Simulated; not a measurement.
# Band structure of AgBr

AgBr (space group Fm3̄m, No. 225); a = 5.740 Å. The bands below were taken from an LDA calculation by the program (a plane-wave cutoff of 420 eV and 10 × 10 × 10 k-points). Dots are the computed points. Zero is the top of the valence band.

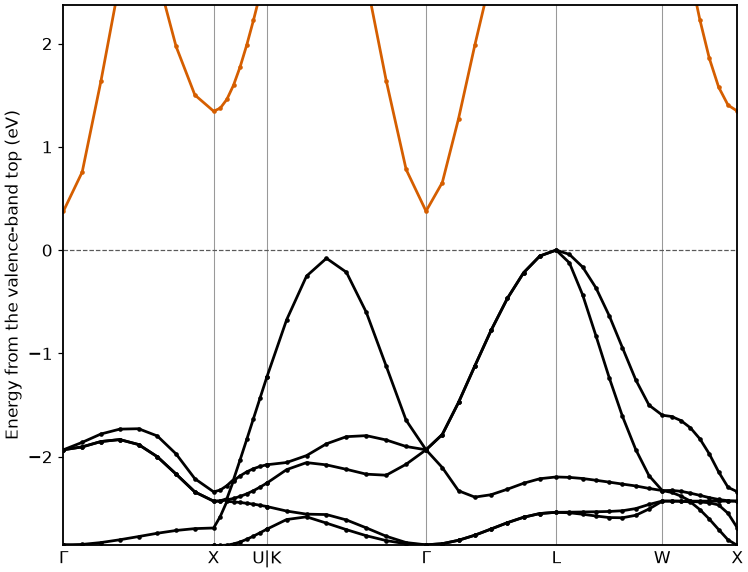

On the lines shown, the highest filled state is at L, the lowest empty one at Γ. That makes an indirect gap of 0.38 eV. Vertical transitions start at 2.31 eV, at Γ. Gaps from LDA tend to fall short of measured ones, often by a third or more. Spin–orbit coupling isn't included.

| point | highest filled (eV) | lowest empty (eV) | difference (eV) |
| --- | --- | --- | --- |
| Γ | −1.93 | 0.38 | 2.31 |
| X | −2.34 | 1.34 | 3.68 |
| U | −1.23 | 2.74 | 3.97 |
| K | −1.23 | 2.74 | 3.97 |
| L | 0.00 | 3.50 | 3.50 |
| W | −1.60 | 3.60 | 5.20 |

Some of these levels lie outside the frame of the plot.

What the underlying runs cost (LDA, AgBr, 2 atoms, k-mesh 10×10×10, cutoff 420 eV), all on 4 threads of Arm Neoverse V1, shared host:

| run | dense mesh | wall time |
| --- | --- | --- |
| SCF | – | 0.89 s |
| SCF, dense-mesh levels and bands, from a saved state | 20×20×20 | 2.7 s |
